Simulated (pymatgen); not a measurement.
# Neutron powder lines of SmCuSeO

SmCuSeO is tetragonal, space group P4/nmm (No. 129). The neutron powder pattern was calculated from the crystal structure from 2° to 55° for neutrons of 1.1545 Å (kinematic theory, the nuclei alone scatter, the atoms at rest). Lines under 0.5 % of the strongest are left out.

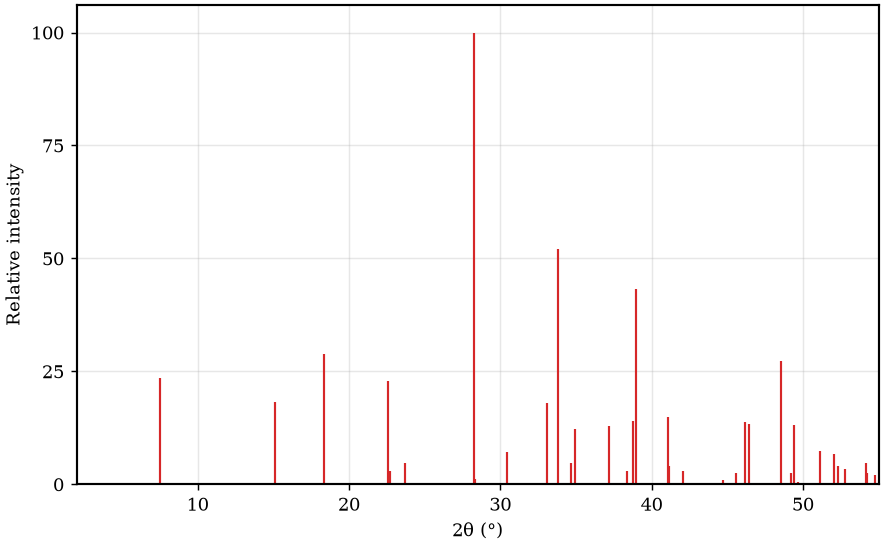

## Exercises

1. What d belongs to the highest line, at 2θ = 28.25°?
2. Where would the line at 38.98° stand with neutrons of 1.8 Å?
3. (200) stands at 33.81° and (001) at 7.53°. What are a and c of this tetragonal cell?

## Answers

1. d = λ / (2 sin θ) = 1.1545 / (2 × sin 14.125°) = 2.365 Å; the planes are (112).
2. The spacing stays at 1.730 Å, so sin θ = 1.8 / (2 × 1.730) = 0.5202 and 2θ = 62.7°.
3. (200) gives a = d√(h² + k²) = 1.985 × 2.000 = 3.97 Å; (001) gives c = d = 8.786 Å.

The run (pymatgen, neutron powder pattern, SmCuSeO) took 1.5 s on 1 thread of Arm Neoverse V1, shared host.
